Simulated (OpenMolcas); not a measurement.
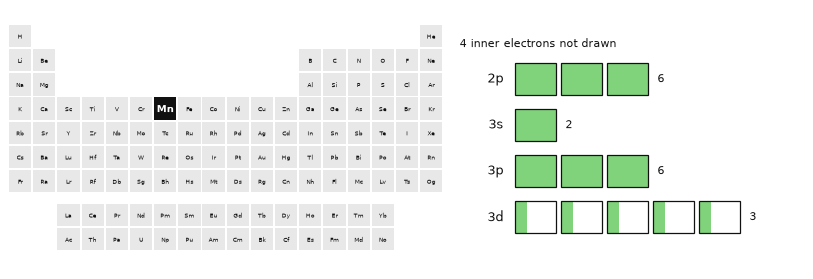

Left, the place of manganese in the periodic table; right, the outer shells of the leading configuration of the lowest level: a box for each of the 2l + 1 orbitals, shaded by the share of the shell that is filled, with the electron count at the right.

Mn⁴⁺: multiconfigurational calculation

Mn⁴⁺, among 6 point charges of −2.2 e at 1.67 Å, tetragonal octahedron (D4h), axial distortion 1.2, whose field is part of the energies. Computed at this level: state-averaged CASSCF, active space 3 electrons in the shell 3d, basis ANO-RCC-VDZP, DKH2 scalar Hamiltonian, spin-orbit coupling by RASSI with atomic mean-field integrals (OpenMolcas).

## Input
```
&GATEWAY
Coord
1

Mn 0.0 0.0 0.0
Basis=ANO-RCC-VDZP
Group=XYZ
NoMove
AngMom=0.0 0.0 0.0
AMFI
XField
3 Angstrom 0
1.670000 0.000000 0.000000 -2.200000
0.000000 1.670000 0.000000 -2.200000
0.000000 0.000000 2.004000 -2.200000
&SEWARD
&RASSCF
FileOrb=start.orb
Symmetry=1
Spin=4
nActEl=3 0 0
Inactive=3 6
Ras2=5 0
CIRoot=10 10 1
SDav=10
CIMx=300
Iter=120 100
PrWF=0.3
OrbListing=Nothing
MaxOrb=0
>>> COPY $Project.JobIph JOB001
&RASSCF
FileOrb=start.orb
Symmetry=1
Spin=2
nActEl=3 0 0
Inactive=3 6
Ras2=5 0
CIRoot=40 40 1
SDav=40
CIMx=300
Iter=120 100
PrWF=0.3
OrbListing=Nothing
MaxOrb=0
>>> COPY $Project.JobIph JOB002
&RASSI
NrOfJobIphs=2 10 40
1 2 3 4 5 6 7 8 9 10
1 2 3 4 5 6 7 8 9 10 11 12 13 14 15 16 17 18 19 20 21 22 23 24 25 26 27
28 29 30 31 32 33 34 35 36 37 38 39 40
IphNames
JOB001
JOB002
EJob
SpinOrbit
DIPRint=1.0
SOCoupling=1000.0
Subsets=2
Property=9
'ANGMOM' 1 'ANGMOM' 2 'ANGMOM' 3 'MLTPL  1' 1 'MLTPL  1' 2 'MLTPL  1' 3
'AMFI' 1 'AMFI' 2 'AMFI' 3
SOProperty=3
'ANGMOM' 1 'ANGMOM' 2 'ANGMOM' 3
```

The file start.orb holds starting orbitals from an earlier step. A driver script formed the levels outside the program, from RASSI's spin-orbit matrix and the active-space energies, averaged over the components of each term or state.

Hardware: 1 thread of Intel Xeon (Granite Rapids), 64 GiB of memory available, shared host.

Command:
```bash
OMP_NUM_THREADS=1 MOLCAS_MEM=1689 MOLCAS_PROJECT=a pymolcas a.inp > a.log  # once for each step of the input, in one work folder
```

## The program's output (extracts)
```
--- SEWARD ---
Basis set label: MN.ANO-RCC...5S4P2D1F.

      Electronic valence basis set:
      ------------------
      Associated Effective Charge  25.000000 au
      Associated Actual Charge     25.000000 au
      Nuclear Model: Point charge

      Shell  nPrim  nBasis  Cartesian Spherical Contaminant
         s      21       5        X
         p      15       4        X
         d      10       2                 X
         f       6       1                 X
                  Relativistic Douglas-Kroll-Hess integrals:
                    - DKH order of Hamiltonian: 2
                    - DKH order of Properties : 0
                  Atomic mean-field integrals
--- RASSCF ---
Wave function specifications:
      -----------------------------

      Number of closed shell electrons          18
      Number of electrons in active shells       3
      Max number of holes in RAS1 space          0
      Max nr of electrons in RAS3 space          0
      Number of inactive orbitals                9
      Number of active orbitals                  5
      Number of secondary orbitals              20
      Spin quantum number                      1.5
      State symmetry                             1
Orbital specifications:
      -----------------------

      Symmetry species                           1   2
                                                ag  au
      Frozen orbitals                            0   0
      Inactive orbitals                          3   6
      Active orbitals                            5   0
      RAS1 orbitals                              0   0
      RAS2 orbitals                              5   0
      RAS3 orbitals                              0   0
      Secondary orbitals                         7  13
      Deleted orbitals                           0   0
      Number of basis functions                 15  19
      Number of CSFs                            10
      Number of root(s) required                10
      Iter CI   SX   CI       RASSCF       Energy    max ROT     max BLB   max BLB  Level Ln srch  Step   QN
          iter iter root      energy       change     param      element    value   shift minimum  type update
 Nr of preliminary CI iterations:   1
      Total energies have been shifted. Add                -1000.00 au
        1   1    8    0  -168.93439186    0.00E+00   2.47E-01*   5  11 2 -6.07E-01*  0.11   0.00    SX    NO
        2   1    7    0  -169.32031728   -3.86E-01*  2.50E-02    6  12 2  2.00E-01*  0.38   0.00    SX    NO
        3   1    7    0  -169.33203033   -1.17E-02* -1.13E-02    3  12 2  1.65E-02*  0.32   0.00    SX    NO
        4   1    6    0  -169.33255369   -5.23E-04*  1.80E-03    6  12 2  9.45E-03*  0.33   0.00    SX    NO
        5   1    6    0  -169.33258415   -3.05E-05*  5.07E-04    5  11 2 -1.44E-03*  0.33   0.82    QN   YES
        6   1    5    0  -169.33258609   -1.94E-06*  9.06E-05    6  12 2  1.19E-04*  0.33   1.02    QN   YES
        7   1    5    0  -169.33258610   -9.22E-09   3.45E-05    6  12 2  3.06E-05   0.33   0.95    QN   YES
      Convergence after  7 iterations
        8   1    5    0  -169.33258610   -6.04E-10   3.45E-05    6  12 2 -3.36E-06   0.33   0.95    QN   YES
      Natural orbitals and occupation numbers for root  1
      sym 1:   1.000000   1.000000  -0.000000   1.000000   0.000000
      Natural orbitals and occupation numbers for root  2
      sym 1:   0.897323   0.102677   1.000000   0.897323   0.102677
      Natural orbitals and occupation numbers for root  3
      sym 1:   0.102677   0.897323   1.000000   0.897323   0.102677
::    RASSCF root number  1 Total energy:  -1169.38822808
::    RASSCF root number  2 Total energy:  -1169.37197458
::    RASSCF root number  3 Total energy:  -1169.37197458
::    RASSCF root number  4 Total energy:  -1169.35918124
::    RASSCF root number  5 Total energy:  -1169.35434960
::    RASSCF root number  6 Total energy:  -1169.34567922
::    RASSCF root number  7 Total energy:  -1169.34567922
::    RASSCF root number  8 Total energy:  -1169.27954690
::    RASSCF root number  9 Total energy:  -1169.25462379
::    RASSCF root number 10 Total energy:  -1169.25462379
--- RASSCF ---
Wave function specifications:
      -----------------------------

      Number of closed shell electrons          18
      Number of electrons in active shells       3
      Max number of holes in RAS1 space          0
      Max nr of electrons in RAS3 space          0
      Number of inactive orbitals                9
      Number of active orbitals                  5
      Number of secondary orbitals              20
      Spin quantum number                      0.5
      State symmetry                             1
Orbital specifications:
      -----------------------

      Symmetry species                           1   2
                                                ag  au
      Frozen orbitals                            0   0
      Inactive orbitals                          3   6
      Active orbitals                            5   0
      RAS1 orbitals                              0   0
      RAS2 orbitals                              5   0
      RAS3 orbitals                              0   0
      Secondary orbitals                         7  13
      Deleted orbitals                           0   0
      Number of basis functions                 15  19
      Number of CSFs                            40
      Number of root(s) required                40
      Iter CI   SX   CI       RASSCF       Energy    max ROT     max BLB   max BLB  Level Ln srch  Step   QN
          iter iter root      energy       change     param      element    value   shift minimum  type update
 Nr of preliminary CI iterations:   1
      Total energies have been shifted. Add                -1000.00 au
        1   1    6    0  -169.19930150    0.00E+00  -1.43E-02    5  12 1 -1.24E-02*  0.31   0.00    SX    NO
        2   1    7    0  -169.20007531   -7.74E-04*  9.94E-04    6  10 2 -1.03E-02*  0.30   0.00    SX    NO
        3   1    6    0  -169.20011068   -3.54E-05*  7.33E-04    1  12 2 -9.59E-04*  0.30   0.00    SX    NO
        4   1    6    0  -169.20011263   -1.95E-06* -1.06E-04    6  10 2 -5.46E-04*  0.30   0.00    SX    NO
        5   1    5    0  -169.20011275   -1.19E-07* -3.43E-05    4  12 2  8.86E-05   0.30   0.82    QN   YES
        6   1    4    0  -169.20011276   -8.19E-09  -2.66E-06    5   8 2  4.40E-06   0.30   1.03    QN   YES
      Convergence after  6 iterations
        7   1    4    0  -169.20011276   -4.87E-11  -2.66E-06    5  11 2 -1.02E-06   0.30   1.03    QN   YES
      Natural orbitals and occupation numbers for root  1
      sym 1:   0.780731   0.952756   0.064769   0.952756   0.248988
      Natural orbitals and occupation numbers for root  2
      sym 1:   0.476957   1.389650   0.066948   0.825323   0.241122
      Natural orbitals and occupation numbers for root  3
      sym 1:   0.476957   0.825323   0.241122   1.389650   0.066948
::    RASSCF root number  1 Total energy:  -1169.28919251
::    RASSCF root number  2 Total energy:  -1169.28674152
::    RASSCF root number  3 Total energy:  -1169.28674152
::    RASSCF root number  4 Total energy:  -1169.28351662
::    RASSCF root number  5 Total energy:  -1169.28007502
::    RASSCF root number  6 Total energy:  -1169.27210396
::    RASSCF root number  7 Total energy:  -1169.27086941
::    RASSCF root number  8 Total energy:  -1169.27086941
::    RASSCF root number  9 Total energy:  -1169.27013408
::    RASSCF root number 10 Total energy:  -1169.26149756
::    RASSCF root number 11 Total energy:  -1169.26149756
::    RASSCF root number 12 Total energy:  -1169.26094174
::    RASSCF root number 13 Total energy:  -1169.25976410
::    RASSCF root number 14 Total energy:  -1169.25255575
::    RASSCF root number 15 Total energy:  -1169.24538712
::    RASSCF root number 16 Total energy:  -1169.24538712
::    RASSCF root number 17 Total energy:  -1169.23331997
::    RASSCF root number 18 Total energy:  -1169.23306728
::    RASSCF root number 19 Total energy:  -1169.23119330
::    RASSCF root number 20 Total energy:  -1169.23119330
::    RASSCF root number 21 Total energy:  -1169.22951306
::    RASSCF root number 22 Total energy:  -1169.22325141
::    RASSCF root number 23 Total energy:  -1169.22325141
::    RASSCF root number 24 Total energy:  -1169.21984468
::    RASSCF root number 25 Total energy:  -1169.21001456
::    RASSCF root number 26 Total energy:  -1169.19897292
::    RASSCF root number 27 Total energy:  -1169.19897292
::    RASSCF root number 28 Total energy:  -1169.18796205
::    RASSCF root number 29 Total energy:  -1169.15534340
::    RASSCF root number 30 Total energy:  -1169.14899160
--- RASSI ---
SPIN-FREE ENERGIES:
  (Shifted by EMIN (a.u.) =      -1169.3882280800)

 SF State       Relative EMIN(au)   Rel lowest level(eV)    D:o, cm**(-1)      L_eff

     1             0.0000000000        0.0000000000              0.0000         3.0
     2             0.0162534993        0.4422802479           3567.2308         3.0
     3             0.0162534993        0.4422802479           3567.2308         3.0
     4             0.0290468356        0.7904046630           6375.0435         3.0
     5             0.0338784767        0.9218803155           7435.4662         2.7
     6             0.0425488636        1.1578135609           9338.3961         3.0
     7             0.0425488636        1.1578135609           9338.3961         3.0
    11             0.0990355668        2.6948950600          21735.7945         4.0
    12             0.1014865636        2.7615900812          22273.7261         4.0
    13             0.1014865636        2.7615900812          22273.7261         4.0
    14             0.1047114594        2.8493439658          22981.5089         4.0
    15             0.1081530583        2.9429946431          23736.8526         4.2
     8             0.1086811795        2.9573655544          23852.7618         1.5
    16             0.1161241183        3.1598982349          25486.2981         4.0
    17             0.1173586689        3.1934920685          25757.2506         4.2
    18             0.1173586689        3.1934920685          25757.2506         4.2
    19             0.1180939971        3.2135013681          25918.6365         4.2
    20             0.1267305216        3.4485131723          27814.1345         3.9
    21             0.1267305216        3.4485131723          27814.1345         3.9
    22             0.1272863450        3.4636378976          27936.1236         4.8
    23             0.1284639818        3.4956830281          28194.5851         4.0
    10             0.1336042883        3.6355578934          29322.7519         1.1
     9             0.1336042883        3.6355578934          29322.7519         1.1
    24             0.1356723286        3.6918321354          29776.6343         3.8
    25             0.1428409619        3.8869005862          31349.9675         3.0
    26             0.1428409619        3.8869005862          31349.9675         3.0
    27             0.1549081061        4.2152643089          33998.3995         3.3
    28             0.1551607952        4.2221403291          34053.8583         1.7
    29             0.1570347832        4.2731341399          34465.1512         4.4
    30             0.1570347832        4.2731341399          34465.1512         4.4
    31             0.1587150241        4.3188558238          34833.9214         3.9
    32             0.1649766655        4.4892437655          36208.1928         4.2
    33             0.1649766655        4.4892437655          36208.1928         4.2
    34             0.1683834041        4.5819458460          36955.8855         3.6
    35             0.1782135249        4.8494370602          39113.3477         4.8
    36             0.1892551556        5.1498951390          41536.7055         3.7
    37             0.1892551556        5.1498951390          41536.7055         3.7
    38             0.2002660257        5.4495161783          43953.3122         3.6
    39             0.2328846805        6.3371149921          51112.2794         2.9
    40             0.2392364805        6.5099562751          52506.3384         3.0
Eigenvalues of complex Hamiltonian:
   -----------------------------------
  (Shifted by EMIN (a.u.) =      -1169.3882280800)

 SO State       Relative EMIN(au)   Rel lowest level(eV)    D:o, cm**(-1)     J-value

     1            -0.0004295608        0.0000000000              0.0000         2.6
     2            -0.0004295608        0.0000000000              0.0000         2.6
     3            -0.0003426210        0.0023657521             19.0811         2.5
     4            -0.0003426210        0.0023657521             19.0811         2.5
     5             0.0145266745        0.4069798970           3282.5142         2.2
     6             0.0145266745        0.4069798970           3282.5142         2.2
     7             0.0157768626        0.4409992478           3556.8988         2.7
     8             0.0157768626        0.4409992478           3556.8988         2.7
     9             0.0167533428        0.4675706275           3771.2114         2.6
    10             0.0167533428        0.4675706275           3771.2114         2.6
    11             0.0176006622        0.4906273630           3957.1766         2.2
    12             0.0176006622        0.4906273630           3957.1766         2.2
    13             0.0285541638        0.7886873248           6361.1923         2.5
    14             0.0285541638        0.7886873248           6361.1923         2.5
    15             0.0289271253        0.7988361243           6443.0479         2.4
    16             0.0289271253        0.7988361243           6443.0479         2.4
    17             0.0334817416        0.9227735470           7442.6706         2.9
    18             0.0334817416        0.9227735470           7442.6706         2.9
    19             0.0336038693        0.9260968117           7469.4745         2.8
    20             0.0336038693        0.9260968117           7469.4745         2.8
    21             0.0424336410        1.1663671412           9407.3854         2.9
    22             0.0424336410        1.1663671412           9407.3854         2.9
    23             0.0428302600        1.1771596921           9494.4332         2.9
    24             0.0428302600        1.1771596921           9494.4332         2.9
    25             0.0429269416        1.1797905345           9515.6524         3.4
    26             0.0429269416        1.1797905345           9515.6524         3.4
    27             0.0432541292        1.1886937619           9587.4618         3.3
    28             0.0432541292        1.1886937619           9587.4618         3.3
    29             0.0983726386        2.6885448113          21684.5763         3.3
    30             0.0983726386        2.6885448113          21684.5763         3.3
    31             0.1005219401        2.7470302837          22156.2935         3.7
    32             0.1005219401        2.7470302837          22156.2935         3.7
    33             0.1025370648        2.8018646198          22598.5622         4.0
    34             0.1025370648        2.8018646198          22598.5622         4.0
    35             0.1046479711        2.8593053073          23061.8526         3.7
    36             0.1046479711        2.8593053073          23061.8526         3.7
    37             0.1077292116        2.9431501325          23738.1067         2.7
    38             0.1077292116        2.9431501325          23738.1067         2.7
    39             0.1083908242        2.9611535284          23883.3139         1.9
    40             0.1083908242        2.9611535284          23883.3139         1.9
    41             0.1084683081        2.9632619721          23900.3196         2.2
Weights of the five most important spin-orbit-free states for each spin-orbit state.

 SO State  Total energy (au)           Spin-free states, spin, and weights
 -------------------------------------------------------------------------------------------------------
    1        -0.000430       1 1.5  0.9776    3 1.5  0.0106    2 1.5  0.0106    4 1.5  0.0005   19 0.5  0.0002
    2        -0.000430       1 1.5  0.9776    2 1.5  0.0106    3 1.5  0.0106    4 1.5  0.0005   19 0.5  0.0002
    3        -0.000343       1 1.5  0.9870    4 1.5  0.0046    2 1.5  0.0038    3 1.5  0.0038    6 1.5  0.0001
    4        -0.000343       1 1.5  0.9870    4 1.5  0.0046    3 1.5  0.0038    2 1.5  0.0038    7 1.5  0.0001
    5         0.014527       2 1.5  0.4935    3 1.5  0.4935    1 1.5  0.0074    7 1.5  0.0023    6 1.5  0.0023
    6         0.014527       3 1.5  0.4935    2 1.5  0.4935    1 1.5  0.0074    7 1.5  0.0023    6 1.5  0.0023
    7         0.015777       3 1.5  0.4911    2 1.5  0.4911    1 1.5  0.0136    5 1.5  0.0029    7 1.5  0.0003
    8         0.015777       2 1.5  0.4911    3 1.5  0.4911    1 1.5  0.0136    5 1.5  0.0029    7 1.5  0.0003
    9         0.016753       2 1.5  0.4923    3 1.5  0.4923    1 1.5  0.0074    5 1.5  0.0063    7 1.5  0.0004
   10         0.016753       3 1.5  0.4923    2 1.5  0.4923    1 1.5  0.0074    5 1.5  0.0063    7 1.5  0.0004
   11         0.017601       3 1.5  0.4948    2 1.5  0.4948    5 1.5  0.0037    7 1.5  0.0029    6 1.5  0.0029
   12         0.017601       3 1.5  0.4948    2 1.5  0.4948    5 1.5  0.0037    7 1.5  0.0029    6 1.5  0.0029
```

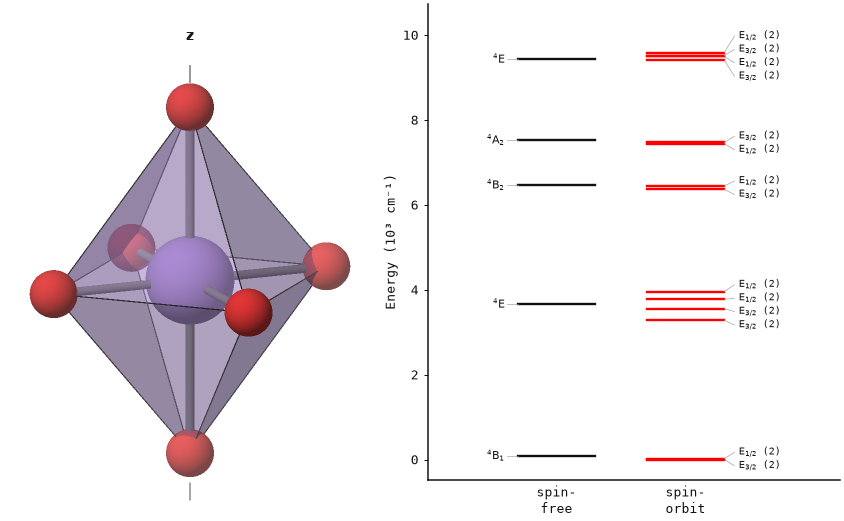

Mn⁴⁺ (3d³) among 6 point charges of −2.2 e at 1.67 Å, arranged as: tetragonal octahedron (D4h), axial distortion 1.2, with its levels. Labels give the representation in O, Td, D4 or D3 as the site allows (double group for half-integer spin) where it could be assigned and, in brackets, the degeneracy; spin-free states, where drawn, share the zero of the spin-orbit levels. The ground level is E₃/₂, a Kramers doublet, 100 % from states of spin multiplicity 4. Its principal g values are 1.81, 3.40 and 3.40, easy-plane. The next level lies at 19 cm⁻¹ (E₁/₂). The lowest spin-free state is ⁴B₁, from the free-ion F term; of the same spin there follow at 3,570 cm⁻¹ (⁴E), 6,380 cm⁻¹ (⁴B₂) and 7,440 cm⁻¹ (⁴A₂) above it.

## Results in brief

```
                                 quantity                value
                                  outcome            converged
      energy of the lowest spin-free term  −1169.38823 hartree
    energy of the lowest spin-orbit level  −1169.38866 hartree
largest spread among components of a term             0.0 cm⁻¹
                                wall time                6.8 s
```

## Notes

Without dynamic correlation the splittings between terms come out too large, often by 20 to 50 %. Limits: point charges lack covalency, field too small at true ligand charges.
